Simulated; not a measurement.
## SiC: single-point calculation

System: SiC (P6₃mc, 12 atoms in the cell).
Method: DFT LDA, scalar-relativistic, plane waves, PAW, no spin polarisation.

The structure derives from a Materials Project entry. Figures and captions count atoms from 1; the log counts them from 0 in places.

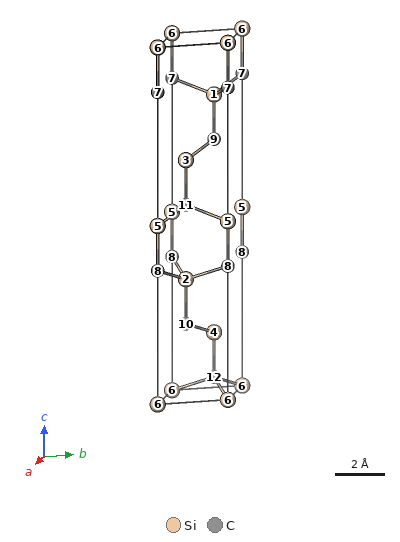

*The structure as given in the input (ball-and-stick view of the cell of the calculation, seen slightly off an axis; atoms are numbered from 1 in the order of the input).*

Input file:
```yaml
crystal:
  lattice:
    - [3.07662101, 0.0, 0.0]
    - [-1.53831051, 2.66443195, 0.0]
    - [0.0, 0.0, 15.09808432]
  atoms:
    - { symbol: Si, position: [0.33333333, 0.66666667, 0.83298615] }
    - { symbol: Si, position: [0.66666667, 0.33333333, 0.33298615] }
    - { symbol: Si, position: [0.66666667, 0.33333333, 0.6665006] }
    - { symbol: Si, position: [0.33333333, 0.66666667, 0.1665006] }
    - { symbol: Si, position: [0.0, 0.0, 0.49972942] }
    - { symbol: Si, position: [0.0, 0.0, 0.99972942] }
    - { symbol: C, position: [0.0, 0.0, 0.87436641] }
    - { symbol: C, position: [0.0, 0.0, 0.37436641] }
    - { symbol: C, position: [0.33333333, 0.66666667, 0.70799678] }
    - { symbol: C, position: [0.66666667, 0.33333333, 0.20799678] }
    - { symbol: C, position: [0.66666667, 0.33333333, 0.54152164] }
    - { symbol: C, position: [0.33333333, 0.66666667, 0.04152164] }
basis:
  ecutwfc: 420
kpoints:
  mp_grid: { grid: [6, 6, 2] }
hamiltonian:
  xc: lda
scf:
  occupations: { method: gaussian, width: 0.1 }
output:
  forces: true
  stress: true
  eigenvalues: true
```

Launched with:
```bash
dft run input.yaml --threads 4 --pin off --max-ram 8192MiB --backend cpu --events-out ev --progress --plain --runs-dir out
```

What the program printed:
```
Engine: dft, aarch64-unknown-linux-gnu
Pseudopotentials: kind: paw
Pseudopotential: Si, paw, valence charge 4, recommended cutoff 420 eV (normal), Si.paw
Pseudopotential: C, paw, valence charge 4, recommended cutoff 420 eV (normal), C.paw
Functional definition: SPW92
  exchange = slater_x
  correlation = pw_c
Crystal: 12 atoms, lattice volume = 123.766 Å³
Basis set: ecut = 420 eV, 2415 PW (Γ)
Bands: 36, of which v1, the nominal top of the filled ones, is band 24 counted from 1 (23 counted from 0)
Symmetry: 12 space group operations
Space group: P63mc (ITA 186), of the structure as read, at distance tolerance 5.0e-5 Å
k-points: 14 of 72
Non-local potential: Si, projectors of the file, l = 0: 2, l = 1: 2, l = 2: 2
Non-local potential: C, projectors of the file, l = 0: 2, l = 1: 2, l = 2: 1
PAW form: soft (Blöchl's): semilocal exchange-correlation on the pseudo side does not see the compensation charge
PAW frozen core: Si, regenerated for the run's functional, and the local potential with it (the file was generated under x = pbe(κ = 0.804, μ = 0.2195149727645171), c = pbe(β = 0.06672455060314922))
PAW frozen core: C, regenerated for the run's functional, and the local potential with it (the file was generated under x = pbe(κ = 0.804, μ = 0.2195149727645171), c = pbe(β = 0.06672455060314922))
PAW one-centre angular grid: Si, 110 points (default); XC on 64 Gauss nodes
PAW one-centre angular grid: C, 110 points (default); XC on 64 Gauss nodes
Initial density: superposition of atomic densities (neutral atoms: chi_scale 0, normalization atom), corrected by the library's trained network
Initial wavefunctions: pseudopotential atomic-orbital guess
Functional: x = slater, c = lda
SCF iter   1: F=—  HF=-5113.181289 eV  |F-HF|=—  |Δ(HF+E_count)|=         —  Δρ=7.67e-3  dr2=7.52e-2  ethr=1.77e-3  ⟨swp⟩=6.9  Hψ=2638  notcnv=0  defer=8
preconditioner: auto → none  [insulator: Δε(μ)=1.905 eV  Ē_g=11.832 eV  σ=0.100 eV  W_gap=1.00  n_scr=10 (ndim 8)  ℏωp=23.1 eV  f_vac=0.000  D(μ)=0.00/eV (n_scr^D=0)  ε∞_Penn≈4.8]
SCF iter   2: F=—  HF=-5113.160256 eV  |F-HF|=—  |Δ(HF+E_count)|=   2.10e-2  Δρ=2.67e-3  dr2=3.65e-3  ethr=1.57e-4  ⟨swp⟩=2.7  Hψ=954  notcnv=0  defer=8
SCF iter   3: F=—  HF=-5113.159383 eV  |F-HF|=—  |Δ(HF+E_count)|=   8.73e-4  Δρ=9.20e-4  dr2=4.39e-4  ethr=7.60e-6  ⟨swp⟩=1.1  Hψ=409  notcnv=0
automatic band count: iteration 3 solves 33 bands in place of 36: the levels show a gap, and the empty bands left out lie too high to hold charge; the band table lists the bands solved (type scf.n_extra_bands for more)
SCF iter   4: F=—  HF=-5113.159300 eV  |F-HF|=—  |Δ(HF+E_count)|=   8.29e-5  Δρ=7.01e-5  dr2=2.43e-5  ethr=9.15e-7  ⟨swp⟩=2.1  Hψ=719  notcnv=0
SCF iter   5: F=—  HF=-5113.159287 eV  |F-HF|=—  |Δ(HF+E_count)|=   1.30e-5  Δρ=2.22e-5  dr2=5.78e-7  ethr=5.07e-8  ⟨swp⟩=2.1  Hψ=644  notcnv=0
SCF iter   6: F=-5113.159287 eV  HF=-5113.159287 eV  |F-HF|=1.30e-8  |Δ(HF+E_count)|=   1.07e-8  Δρ=6.16e-6  dr2=3.70e-8  ethr=2.08e-10  ⟨swp⟩=10.1  Hψ=2277  notcnv=0
SCF 1 converged in 6 iterations: F = -5113.159287 eV  dr2 = 3.70e-8
  greatest PAW one-centre occupation: 0.638 electrons in one spin orbital (limit 2), on the C atom at site 7 (counted from 0), in its partial waves of l = 0
```

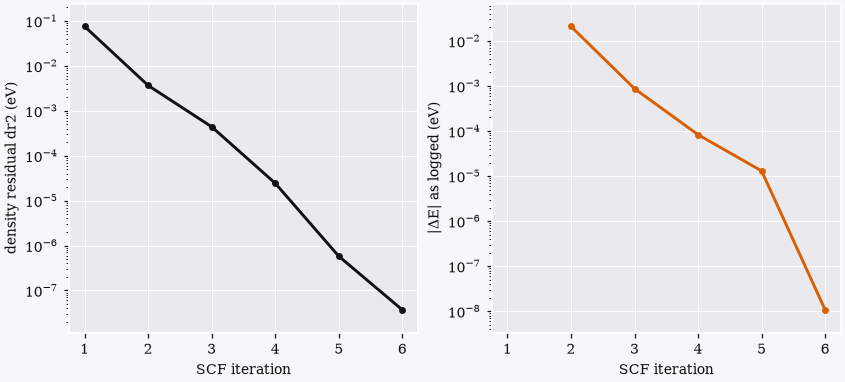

*Convergence of the self-consistent field: density residual dr2 and size of the energy change against the SCF iteration.*

The residual falls at every step.

```
SCF converged after 6 iterations
Free energy (F): -5113.159287 eV
Harris-Foulkes:  -5113.159287 eV  (|F-HF|=1.30e-8)
Internal energy: -5113.159287 eV  (E = F + TS)
E sigma→0 (E₀):  -5113.159287 eV
Fermi energy:    10.319355 eV
--- Per-component energies (eV) ---
  E_band       = 163.845233
  E_kinetic    = 815.416954
  E_local      = -638.211778  (includes V_loc(G=0)·N_el)
  E_nonlocal   = 323.605190
  E_hartree    = 191.378228
  E_xc         = -628.617363
  E_vxc        = -656.702561  (∫ρ·V_xc dr)
  E_paw        = -3467.965516  (= ΣΔE_a)
  E_vpaw       = -63.019781  (= ΣTr[D̂ρ^β])
  E_aug_tail   = 0.000090  (compensation charges beyond the density's cutoff)
  E_ewald      = -1709.648072
  E_core_change = 0.882979  (= ΣΔE_core)
  E_smearing   = -0.000000  (= −TS)
  E_closure    = 0.000000  (closes the sum)
  Σ components = -5113.159287   (vs F -5113.159287, Δ=0.00e0)
--- Forces (eV/Å), atoms counted from 1 ---
  atom   1  Si     0.00000000    -0.00000000     0.00300314
  atom   2  Si     0.00000000     0.00000000     0.00300314
  atom   3  Si     0.00000000    -0.00000000     0.00376715
  atom   4  Si    -0.00000000     0.00000000     0.00376715
  atom   5  Si     0.00000000    -0.00000000     0.00658090
  atom   6  Si    -0.00000000     0.00000000     0.00658090
  atom   7  C      0.00000000     0.00000000    -0.00550367
  atom   8  C     -0.00000000    -0.00000000    -0.00550367
  atom   9  C     -0.00000000     0.00000000    -0.00139297
  atom  10  C      0.00000000    -0.00000000    -0.00139297
  atom  11  C     -0.00000000     0.00000000    -0.00641785
  atom  12  C      0.00000000    -0.00000000    -0.00641785
  max |Σ_I F_I| component: 7.34e-5 eV/Å
--- Stress (GPa, compression-positive) ---
       -3.730176      -0.000000       0.000000
       -0.000000      -3.730176       0.000000
       -0.000000       0.000000      -3.924054
  P = ⅓ Tr σ = -3.7948 GPa (-37.948 kbar)
--- Band table (eV; the first three rows and the last of 14) ---
  k-point 0: bands = ["-6.0651", "-5.5400", "-5.5052", "-3.9953", "-3.9672", "-2.4371", "0.7080", "3.0949", "3.1321", "6.9186", "6.9445", "8.1839", "8.1839", "8.3714", "8.3714", "8.4789", "8.4789", "8.9490", "8.9490", "9.0287", "9.0287", "9.2949", "9.3322", "9.3322", "14.4859", "14.6538", "15.0644", "15.5813", "15.6913", "15.9678", "16.1638", "16.1638", "16.3959"]
  k-point 1: bands = ["-5.9287", "-5.9287", "-4.8611", "-4.8611", "-3.0030", "-3.0030", "1.4929", "1.4929", "5.0064", "5.0064", "8.2433", "8.2433", "8.2433", "8.2433", "8.5725", "8.5725", "8.6930", "8.6930", "8.6930", "8.6930", "9.2359", "9.2359", "9.2359", "9.2359", "14.5517", "14.5517", "15.2951", "15.2951", "16.0284", "16.0284", "16.2578", "16.2578", "16.2578"]
  k-point 2: bands = ["-5.5824", "-5.0645", "-5.0280", "-3.5439", "-3.5151", "-2.0343", "1.1434", "3.3755", "3.4126", "6.0092", "6.1746", "6.2755", "6.7833", "6.8305", "7.4343", "7.5742", "7.6955", "7.7481", "7.7999", "8.0035", "8.5669", "8.6053", "8.9892", "9.0961", "13.9830", "14.3690", "14.4529", "15.1449", "15.6295", "16.0649", "16.4219", "16.5675", "16.7514"]
  k-point 13: bands = ["-1.4485", "-1.4485", "-1.3123", "-1.3123", "-1.2638", "-1.2638", "1.8558", "1.8558", "2.0242", "2.0242", "2.4182", "2.4182", "3.5157", "3.5157", "4.0504", "4.0504", "4.4619", "4.4619", "6.2700", "6.2700", "6.6806", "6.6806", "7.0598", "7.0598", "12.9119", "12.9119", "13.6062", "13.6062", "14.7460", "14.7460", "16.6062", "16.6062", "17.8422"]
```

Key numbers:

- outcome: converged
- space group (tolerance 0.01 Å): P6₃mc (186)
- electrons treated: 48
- free energy: −5113.1593 eV
- Fermi energy: 10.319 eV
- gap on the k-point mesh: 1.98 eV
- pressure: −3.79 GPa
- largest force (length of the vector): 0.007 eV/Å
- hardware: 4 threads of Arm Neoverse V1, 112 GiB of memory available, shared host
- wall time: 1.7 s (CPU time 5.9 s)
- peak memory: 0.37 GiB
